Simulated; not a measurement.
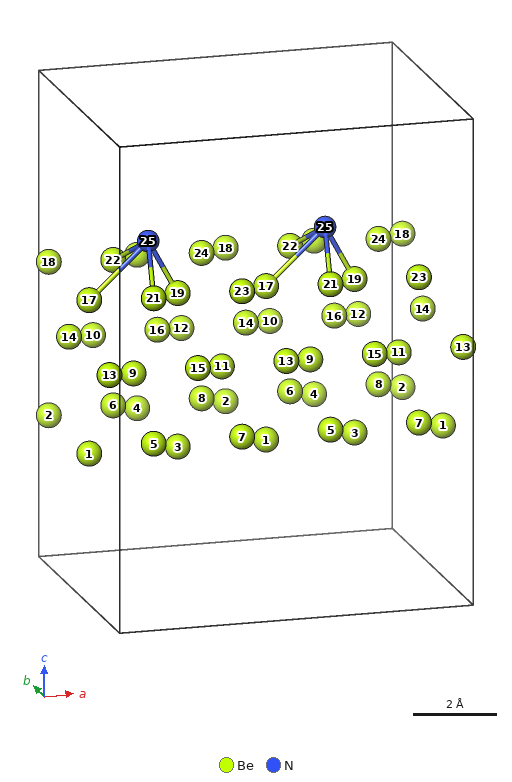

The structure as given in the input (ball-and-stick view of the 2 × 1 repeat of the cell, with the vacuum cut short, seen slightly off an axis; atoms are numbered from 1 in the order of the input). An atom can appear more than once, as a periodic image.

# Geometry relaxation of Be24N (part 1 of 2)

- system: Be24N (slab, 25 atoms in the cell)
- method: DFT LDA, scalar-relativistic, plane waves, PAW, no spin polarisation

The structure derives from an entry of the Crystallography Open Database. The input holds or restrains some coordinates. Forces given for the steps count only the free coordinates. Figures and captions count atoms from 1; the log counts them from 0 in places.

Input file
```yaml
crystal:
  lattice:
    - [4.4524297775, 0.0, 0.0]
    - [0.0, 7.0331519566, 0.0]
    - [0.0, 0.0, 19.7998741761]
  atoms:
    - { symbol: Be, position: [0.0, 0.375, 0.2020214858] }
    - { symbol: Be, position: [0.0, 0.875, 0.2020214858] }
    - { symbol: Be, position: [0.5, 0.375, 0.2020214858] }
    - { symbol: Be, position: [0.5, 0.875, 0.2020214858] }
    - { symbol: Be, position: [0.25, 0.125, 0.2344789084] }
    - { symbol: Be, position: [0.25, 0.625, 0.2344789084] }
    - { symbol: Be, position: [0.75, 0.125, 0.2344789084] }
    - { symbol: Be, position: [0.75, 0.625, 0.2344789084] }
    - { symbol: Be, position: [0.25, 0.375, 0.2993937535] }
    - { symbol: Be, position: [0.25, 0.875, 0.2993937535] }
    - { symbol: Be, position: [0.75, 0.375, 0.2993937535] }
    - { symbol: Be, position: [0.75, 0.875, 0.2993937535] }
    - { symbol: Be, position: [0.0, 0.125, 0.3261495638] }
    - { symbol: Be, position: [0.0, 0.625, 0.3261495638] }
    - { symbol: Be, position: [0.5, 0.125, 0.3261495638] }
    - { symbol: Be, position: [0.5, 0.625, 0.3261495638] }
    - { symbol: Be, position: [0.0, 0.375, 0.3969669031] }
    - { symbol: Be, position: [0.0, 0.875, 0.3969669031] }
    - { symbol: Be, position: [0.5, 0.375, 0.3969669031] }
    - { symbol: Be, position: [0.5, 0.875, 0.3969669031] }
    - { symbol: Be, position: [0.25, 0.125, 0.4191882283] }
    - { symbol: Be, position: [0.25, 0.625, 0.4191882283] }
    - { symbol: Be, position: [0.75, 0.125, 0.4191882283] }
    - { symbol: Be, position: [0.75, 0.625, 0.4191882283] }
    - { symbol: "N", position: [0.3333333333, 0.375, 0.4660127486] }
basis:
  ecutwfc: 420
kpoints:
  mp_grid: { grid: [6, 4, 1] }
hamiltonian:
  xc: lda
scf:
  occupations: { method: gaussian, width: 0.1 }
output:
  forces: true
  eigenvalues: true
relax:
  adjacent_minimum: "off"
  f_tol: 0.025
  max_steps: 16
  constraints:
    - { sites: [0, 1, 2, 3, 4, 5, 6, 7, 8, 9, 10, 11, 12, 13, 14, 15, 16, 17, 18, 19, 20, 21, 22, 23] }
    - { sites: [24], fix: xy }
efield:
  axis: 3
  dipole_correction: true
  ramp_width: 0.04
```

Run as:
```bash
dft run input.yaml --threads 4 --pin off --max-ram 12288MiB --backend cpu --events-out ev --progress --plain --runs-dir out
```

Log
```
Engine: dft, aarch64-unknown-linux-gnu
Pseudopotentials: kind: paw
Pseudopotential: Be, paw, valence charge 2, recommended cutoff 420 eV (normal), Be.paw
Pseudopotential: N, paw, valence charge 5, recommended cutoff 420 eV (normal), N.paw
Functional definition: SPW92
  exchange = slater_x
  correlation = pw_c
Crystal: 25 atoms, lattice volume = 620.025 Å³
Basis set: ecut = 420 eV, 12079 PW (Γ)
Bands: 52, of which v1, the nominal top of the filled ones, is band 27 counted from 1 (26 counted from 0)
Symmetry: 2 space group operations
Space group: Pm (ITA 6), of the structure as read, at distance tolerance 8.5e-5 Å
k-points: 12 of 24 (time reversal used)
Non-local potential: Be, projectors of the file, l = 0: 2, l = 1: 2, l = 2: 1
Non-local potential: N, projectors of the file, l = 0: 2, l = 1: 2, l = 2: 1
PAW form: soft (Blöchl's): semilocal exchange-correlation on the pseudo side does not see the compensation charge
PAW frozen core: Be, regenerated for the run's functional, and the local potential with it (the file was generated under x = pbe(κ = 0.804, μ = 0.2195149727645171), c = pbe(β = 0.06672455060314922))
PAW frozen core: N, regenerated for the run's functional, and the local potential with it (the file was generated under x = pbe(κ = 0.804, μ = 0.2195149727645171), c = pbe(β = 0.06672455060314922))
PAW one-centre angular grid: Be, 110 points (default); XC on 64 Gauss nodes
PAW one-centre angular grid: N, 110 points (default); XC on 64 Gauss nodes
Initial density: superposition of atomic densities (neutral atoms: chi_scale 0, normalization atom), corrected by the library's trained network
Initial wavefunctions: pseudopotential atomic-orbital guess
Functional: x = slater, c = lda
SCF iter   1: F=—  HF=-2482.785048 eV  |F-HF|=—  |Δ(HF+E_count)|=         —  Δρ=4.31e-3  dr2=1.44e0  ethr=1.77e-3  p=-0.060 e·Å  D=-1.74e-2 V/Å  ΔV_dip=0.34 eV  dr2_dipole=6.10e-1  V_vac-E_F(+/−)=4.80/4.46 eV  ⟨swp⟩=12.5  Hψ=5418  notcnv=0  defer=107
efield: sawtooth ramp at fractional position 0.8140 (placed from the atoms, in the widest stretch of the axis that holds none; the zero of the levels goes with the place), width 0.0400; the density the first Hamiltonian is built on has a dipole p = -0.060 e·Å; the dipole correction subtracts the counter field D = -1.74e-2 V/Å, which shifts the + side's vacuum level by +0.34 eV against the − side's; the planar-averaged density in the ramp window peaks in size at 2.1e-5 e/Å³
preconditioner: auto → LDOS  [metal: Δε(μ)=0.011 eV  Ē_g=8.596 eV  σ=0.100 eV  W_gap=0.06  n_scr=64 (ndim 8)  ℏωp=10.9 eV  f_vac=0.573  D(μ)=5.62/eV (n_scr^D=18)  β→1.0]
SCF iter   2: F=—  HF=-2482.671403 eV  |F-HF|=—  |Δ(HF+E_count)|=   1.14e-1  Δρ=1.71e-3  dr2=5.33e-2  ethr=1.77e-3  p=-0.213 e·Å  D=-6.21e-2 V/Å  ΔV_dip=1.23 eV  dr2_dipole=6.48e-3  V_vac-E_F(+/−)=5.75/4.52 eV  ⟨swp⟩=2.2  Hψ=823  notcnv=0  defer=193
SCF iter   3: F=—  HF=-2482.668597 eV  |F-HF|=—  |Δ(HF+E_count)|=   2.81e-3  Δρ=8.70e-4  dr2=1.55e-2  ethr=1.01e-4  p=-0.211 e·Å  D=-6.15e-2 V/Å  ΔV_dip=1.22 eV  dr2_dipole=4.06e-3  V_vac-E_F(+/−)=5.74/4.52 eV  ⟨swp⟩=2.2  Hψ=787  notcnv=0  defer=215
SCF iter   4: F=—  HF=-2482.666402 eV  |F-HF|=—  |Δ(HF+E_count)|=   2.19e-3  Δρ=1.99e-4  dr2=9.80e-4  ethr=2.92e-5  p=-0.221 e·Å  D=-6.46e-2 V/Å  ΔV_dip=1.28 eV  dr2_dipole=7.90e-5  V_vac-E_F(+/−)=5.81/4.53 eV  ⟨swp⟩=2.5  Hψ=911  notcnv=0  defer=212
SCF iter   5: F=—  HF=-2482.666298 eV  |F-HF|=—  |Δ(HF+E_count)|=   1.04e-4  Δρ=5.68e-5  dr2=4.33e-5  ethr=1.85e-6  p=-0.220 e·Å  D=-6.43e-2 V/Å  ΔV_dip=1.27 eV  dr2_dipole=1.00e-6  V_vac-E_F(+/−)=5.81/4.53 eV  ⟨swp⟩=2.0  Hψ=680  notcnv=0  defer=212
SCF iter   6: F=-2482.666295 eV  HF=-2482.666301 eV  |F-HF|=6.43e-6  |Δ(HF+E_count)|=   3.22e-6  Δρ=1.93e-5  dr2=9.90e-6  ethr=2.95e-8  p=-0.220 e·Å  D=-6.42e-2 V/Å  ΔV_dip=1.27 eV  dr2_dipole=1.00e-6  V_vac-E_F(+/−)=5.80/4.53 eV  ⟨swp⟩=26.5  Hψ=5878  notcnv=0
SCF 1 converged in 6 iterations: F = -2482.666295 eV  dr2 = 9.90e-6
  greatest PAW one-centre occupation: 0.813 electrons in one spin orbital (limit 2), on the N atom at site 24 (counted from 0), in its partial waves of l = 0
relax step   1: F+E_penalty+E_count = -2482.66629457 eV  Δ(F+E_penalty+E_count) = +0.000e0 eV  max|allowed force component| = 1.852e0 eV/Å  Δτ_max = 0.0000 Å  (6 SCF iters, dr2 threshold 1.56e-5 eV, accepted)
Initial density: handed on by an earlier stage of this run
Initial wavefunctions: those handed on with the density
iter 1 solved again at ethr=1.28e-4 eV; its pass at ethr=3.10e-3 eV (dr2=6.77e-2 eV) is discarded
SCF iter   1: F=—  HF=-2482.744912 eV  |F-HF|=—  |Δ(HF+E_count)|=         —  Δρ=3.00e-3  dr2=6.64e-2  ethr=1.28e-4  p=-0.220 e·Å  D=-6.42e-2 V/Å  ΔV_dip=1.27 eV  dr2_dipole=2.36e-3  V_vac-E_F(+/−)=5.81/4.54 eV  ⟨swp⟩=2.0  Hψ=2005  notcnv=0  defer=194
efield: sawtooth ramp at fractional position 0.8140 (handed on by an earlier solve), width 0.0400; the density the first Hamiltonian is built on has a dipole p = -0.220 e·Å; the dipole correction subtracts the counter field D = -6.42e-2 V/Å, which shifts the + side's vacuum level by +1.27 eV against the − side's; the planar-averaged density in the ramp window peaks in size at 1.5e-7 e/Å³
preconditioner: auto → LDOS  [metal: Δε(μ)=0.047 eV  Ē_g=8.645 eV  σ=0.100 eV  W_gap=0.25  n_scr=64 (ndim 8)  ℏωp=10.9 eV  f_vac=0.565  D(μ)=6.16/eV (n_scr^D=22)  β→1.0]
SCF iter   2: F=—  HF=-2482.734116 eV  |F-HF|=—  |Δ(HF+E_count)|=   1.08e-2  Δρ=8.89e-4  dr2=4.73e-3  ethr=1.25e-4  p=-0.203 e·Å  D=-5.93e-2 V/Å  ΔV_dip=1.17 eV  dr2_dipole=2.99e-4  V_vac-E_F(+/−)=5.71/4.54 eV  ⟨swp⟩=2.0  Hψ=760  notcnv=0  defer=194
SCF iter   3: F=—  HF=-2482.733567 eV  |F-HF|=—  |Δ(HF+E_count)|=   5.50e-4  Δρ=1.93e-4  dr2=3.88e-4  ethr=8.92e-6  p=-0.210 e·Å  D=-6.13e-2 V/Å  ΔV_dip=1.21 eV  dr2_dipole=4.15e-5  V_vac-E_F(+/−)=5.75/4.54 eV  ⟨swp⟩=2.0  Hψ=739  notcnv=0  defer=194
SCF iter   4: F=-2482.733482 eV  HF=-2482.733515 eV  |F-HF|=3.26e-5  |Δ(HF+E_count)|=   5.21e-5  Δρ=3.82e-5  dr2=3.38e-5  ethr=1.89e-7  p=-0.210 e·Å  D=-6.12e-2 V/Å  ΔV_dip=1.21 eV  dr2_dipole=7.77e-6  V_vac-E_F(+/−)=5.75/4.54 eV  ⟨swp⟩=16.8  Hψ=4970  notcnv=0
SCF 2 converged in 4 iterations: F = -2482.733482 eV  dr2 = 3.38e-5
  greatest PAW one-centre occupation: 0.812 electrons in one spin orbital (limit 2), on the N atom at site 24 (counted from 0), in its partial waves of l = 0
relax step   2: F+E_penalty+E_count = -2482.73348193 eV  Δ(F+E_penalty+E_count) = -6.719e-2 eV  max|allowed force component| = 9.718e-1 eV/Å  Δτ_max = 0.0472 Å  (4 SCF iters, dr2 threshold 1.00e-4 eV, accepted)
SCF iter   1: F=—  HF=-2482.769351 eV  |F-HF|=—  |Δ(HF+E_count)|=         —  Δρ=3.17e-3  dr2=7.18e-2  ethr=1.37e-3  p=-0.210 e·Å  D=-6.12e-2 V/Å  ΔV_dip=1.21 eV  dr2_dipole=2.30e-3  V_vac-E_F(+/−)=5.76/4.55 eV  ⟨swp⟩=2.0  Hψ=1220  notcnv=0  defer=191
efield: sawtooth ramp at fractional position 0.8140 (handed on by an earlier solve), width 0.0400; the density the first Hamiltonian is built on has a dipole p = -0.210 e·Å; the dipole correction subtracts the counter field D = -6.12e-2 V/Å, which shifts the + side's vacuum level by +1.21 eV against the − side's; the planar-averaged density in the ramp window peaks in size at 1.9e-7 e/Å³
preconditioner: auto → LDOS  [metal: Δε(μ)=0.026 eV  Ē_g=8.663 eV  σ=0.100 eV  W_gap=0.14  n_scr=64 (ndim 8)  ℏωp=10.9 eV  f_vac=0.565  D(μ)=6.37/eV (n_scr^D=22)  β→1.0]
SCF iter   2: F=—  HF=-2482.755780 eV  |F-HF|=—  |Δ(HF+E_count)|=   1.36e-2  Δρ=8.93e-4  dr2=4.71e-3  ethr=1.36e-4  p=-0.193 e·Å  D=-5.63e-2 V/Å  ΔV_dip=1.11 eV  dr2_dipole=3.92e-4  V_vac-E_F(+/−)=5.65/4.54 eV  ⟨swp⟩=2.0  Hψ=1072  notcnv=0  defer=203
SCF iter   3: F=—  HF=-2482.755264 eV  |F-HF|=—  |Δ(HF+E_count)|=   5.16e-4  Δρ=2.01e-4  dr2=4.42e-4  ethr=8.89e-6  p=-0.200 e·Å  D=-5.83e-2 V/Å  ΔV_dip=1.15 eV  dr2_dipole=4.59e-5  V_vac-E_F(+/−)=5.69/4.54 eV  ⟨swp⟩=2.5  Hψ=743  notcnv=0  defer=203
SCF iter   4: F=-2482.755172 eV  HF=-2482.755208 eV  |F-HF|=3.58e-5  |Δ(HF+E_count)|=   5.58e-5  Δρ=4.65e-5  dr2=3.83e-5  ethr=1.11e-7  p=-0.199 e·Å  D=-5.82e-2 V/Å  ΔV_dip=1.15 eV  dr2_dipole=7.80e-6  V_vac-E_F(+/−)=5.69/4.53 eV  ⟨swp⟩=17.1  Hψ=5018  notcnv=0
SCF 3 converged in 4 iterations: F = -2482.755172 eV  dr2 = 3.83e-5
  greatest PAW one-centre occupation: 0.810 electrons in one spin orbital (limit 2), on the N atom at site 24 (counted from 0), in its partial waves of l = 0
relax step   3: F+E_penalty+E_count = -2482.75517207 eV  Δ(F+E_penalty+E_count) = -2.169e-2 eV  max|allowed force component| = 1.234e-1 eV/Å  Δτ_max = 0.0494 Å  (4 SCF iters, dr2 threshold 5.90e-5 eV, accepted)
SCF iter   1: F=—  HF=-2482.755651 eV  |F-HF|=—  |Δ(HF+E_count)|=         —  Δρ=3.23e-4  dr2=6.74e-4  ethr=1.55e-5  p=-0.199 e·Å  D=-5.82e-2 V/Å  ΔV_dip=1.15 eV  dr2_dipole=3.31e-6  V_vac-E_F(+/−)=5.69/4.53 eV  ⟨swp⟩=2.0  Hψ=1124  notcnv=0  defer=1
efield: sawtooth ramp at fractional position 0.8140 (handed on by an earlier solve), width 0.0400; the density the first Hamiltonian is built on has a dipole p = -0.199 e·Å; the dipole correction subtracts the counter field D = -5.82e-2 V/Å, which shifts the + side's vacuum level by +1.15 eV against the − side's; the planar-averaged density in the ramp window peaks in size at 1.6e-7 e/Å³
preconditioner: auto → LDOS  [metal: Δε(μ)=0.015 eV  Ē_g=8.640 eV  σ=0.100 eV  W_gap=0.08  n_scr=64 (ndim 8)  ℏωp=10.9 eV  f_vac=0.565  D(μ)=6.27/eV (n_scr^D=22)  β→1.0]
SCF iter   2: F=—  HF=-2482.755535 eV  |F-HF|=—  |Δ(HF+E_count)|=   1.16e-4  Δρ=1.14e-4  dr2=8.93e-5  ethr=1.27e-6  p=-0.202 e·Å  D=-5.89e-2 V/Å  ΔV_dip=1.17 eV  dr2_dipole=9.97e-7  V_vac-E_F(+/−)=5.70/4.53 eV  ⟨swp⟩=2.3  Hψ=1040  notcnv=0  defer=1
SCF iter   3: F=—  HF=-2482.755535 eV  |F-HF|=—  |Δ(HF+E_count)|=   6.66e-8  Δρ=2.20e-5  dr2=5.17e-6  ethr=1.68e-7  p=-0.201 e·Å  D=-5.86e-2 V/Å  ΔV_dip=1.16 eV  dr2_dipole=4.02e-8  V_vac-E_F(+/−)=5.70/4.53 eV  ⟨swp⟩=2.2  Hψ=722  notcnv=0  defer=1
SCF iter   4: F=-2482.755534 eV  HF=-2482.755534 eV  |F-HF|=1.15e-7  |Δ(HF+E_count)|=   4.12e-7  Δρ=4.09e-6  dr2=2.05e-7  ethr=1.80e-9  p=-0.201 e·Å  D=-5.86e-2 V/Å  ΔV_dip=1.16 eV  dr2_dipole=2.27e-9  V_vac-E_F(+/−)=5.70/4.53 eV  ⟨swp⟩=14.6  Hψ=4036  notcnv=0
SCF 4 converged in 4 iterations: F = -2482.755534 eV  dr2 = 2.05e-7
  greatest PAW one-centre occupation: 0.811 electrons in one spin orbital (limit 2), on the N atom at site 24 (counted from 0), in its partial waves of l = 0
relax step   4: F+E_penalty+E_count = -2482.75553443 eV  Δ(F+E_penalty+E_count) = -3.624e-4 eV  max|allowed force component| = 7.189e-4 eV/Å  Δτ_max = 0.0053 Å  (4 SCF iters, dr2 threshold 9.52e-7 eV, accepted)
iter 1 solved again at ethr=3.86e-10 eV; its pass at ethr=3.10e-3 eV (dr2=2.04e-7 eV) is discarded
SCF iter   1: F=—  HF=-2482.755534 eV  |F-HF|=—  |Δ(HF+E_count)|=         —  Δρ=4.09e-6  dr2=2.05e-7  ethr=3.86e-10  p=-0.201 e·Å  D=-5.86e-2 V/Å  ΔV_dip=1.16 eV  dr2_dipole=2.28e-9  V_vac-E_F(+/−)=5.70/4.53 eV  ⟨swp⟩=1.0  Hψ=1536  notcnv=0
efield: sawtooth ramp at fractional position 0.8140 (handed on by an earlier solve), width 0.0400; the density the first Hamiltonian is built on has a dipole p = -0.201 e·Å; the dipole correction subtracts the counter field D = -5.86e-2 V/Å, which shifts the + side's vacuum level by +1.16 eV against the − side's; the planar-averaged density in the ramp window peaks in size at 1.5e-7 e/Å³
preconditioner: auto → LDOS  [metal: Δε(μ)=0.013 eV  Ē_g=8.642 eV  σ=0.100 eV  W_gap=0.07  n_scr=64 (ndim 8)  ℏωp=10.9 eV  f_vac=0.565  D(μ)=6.28/eV (n_scr^D=22)  β→1.0]
SCF iter   2: F=-2482.755535 eV  HF=-2482.755535 eV  |F-HF|=5.20e-8  |Δ(HF+E_count)|=   2.47e-7  Δρ=1.89e-6  dr2=7.48e-8  ethr=1.89e-10  p=-0.201 e·Å  D=-5.86e-2 V/Å  ΔV_dip=1.16 eV  dr2_dipole=6.44e-12  V_vac-E_F(+/−)=5.70/4.53 eV  ⟨swp⟩=6.0  Hψ=2542  notcnv=0
SCF 5 converged in 2 iterations: F = -2482.755535 eV  dr2 = 7.48e-8
relax step   5: F+E_penalty+E_count = -2482.75553451 eV  Δ(F+E_penalty+E_count) = -7.940e-8 eV  max|allowed force component| = 8.969e-4 eV/Å  Δτ_max = 0.0000 Å  (2 SCF iters, accepted)
```

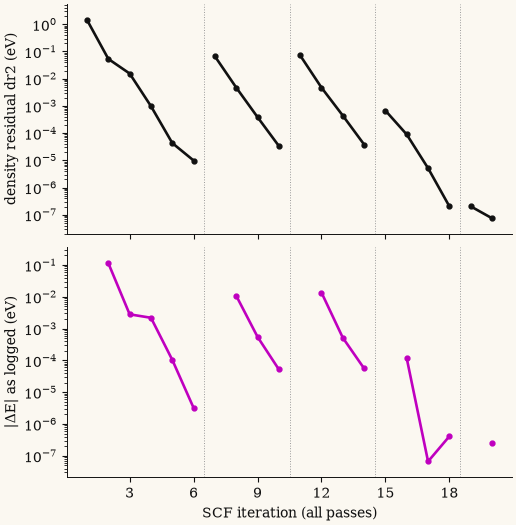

Convergence of the self-consistent field: density residual dr2 and size of the energy change against the SCF iteration. The dotted lines part the SCF passes of the relaxation: geometry steps, rejected trials and re-solves on a re-selected basis. The 5 passes take 2 to 6 iterations each, 20 in all.

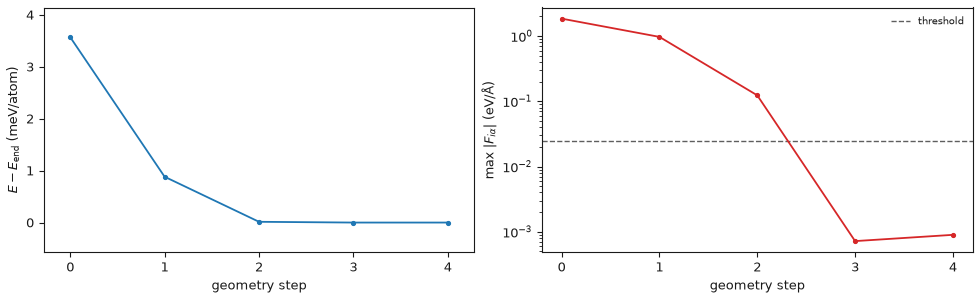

Progress of the restrained relaxation, step by step (the first geometry is step 0 here and step 1 in the log).

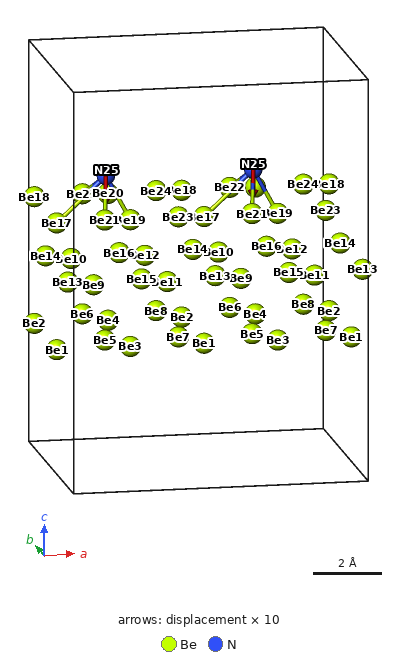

The starting structure with the displacements as red arrows, magnified 10 times (ball-and-stick view of the 2 × 1 repeat of the cell, with the vacuum cut short, seen slightly off an axis). The atom that moves furthest is N25 (0.091 Å). Be stays in place. The cell doesn't change. Among the contacts that change: Be19–N25 1.556 → 1.476 Å, Be17–N25 2.018 → 1.957 Å, Be21–N25 2.022 → 1.982 Å. Among the angles that change: Be21–N25–Be22 120.8° → 125.0°, Be17–N25–Be19 75.8° → 79.5°, Be19–N25–Be21 71.6° → 74.3°. Over 4 geometry steps the energy falls by 3.6 meV per atom. The largest force component goes from 1.9 to 0.0009 eV/Å. (Atoms are counted from 1 in the order of the input.)

```
SCF converged after 2 iterations
Free energy (F): -2482.755535 eV
Harris-Foulkes:  -2482.755535 eV  (|F-HF|=5.20e-8)
Internal energy: -2482.724155 eV  (E = F + TS)
E sigma→0 (E₀):  -2482.739845 eV
Entropy (-TS):   -0.031380 eV (-1.255 meV/atom)
Fermi energy:    -1.105355 eV
Dipole field:    D = -0.058643 V/Å  (p = -0.200940 e·Å, saw-weighted, corrected)
Work function:   Φ+ = 5.6955 eV   Φ− = 4.5344 eV
Levels:          The Fermi level and band energies are counted from a zero that moves with the ramp; work functions are not
--- Per-component energies (eV) ---
  E_band       = -297.908718
  E_kinetic    = 627.103147
  E_local      = -12975.768329  (includes V_loc(G=0)·N_el)
  E_nonlocal   = 165.650621
  E_hartree    = 6255.491376
  E_xc         = -523.959301
  E_vxc        = -567.554361  (∫ρ·V_xc dr)
  E_paw        = -1441.664152  (= ΣΔE_a)
  E_vpaw       = -57.903573  (= ΣTr[D̂ρ^β])
  E_aug_tail   = 0.000072  (compensation charges beyond the density's cutoff)
  E_efield     = 0.005892  (sawtooth field / dipole correction)
  E_vefield    = -0.418198  (∫n·V_field dr)
  E_ewald      = 5409.609583
  E_core_change = 0.806935  (= ΣΔE_core)
  E_smearing   = -0.031380  (= −TS)
  E_closure    = 0.000000  (closes the sum)
  Σ components = -2482.755535   (vs F -2482.755535, Δ=0.00e0)
```

The LDA relaxation behind this (25 atoms in its input) took 72 s (wall time) on 4 threads of Arm Neoverse N1, with a peak memory of 1.1 GiB. The host was shared, so the time is rough. The program was a development build.
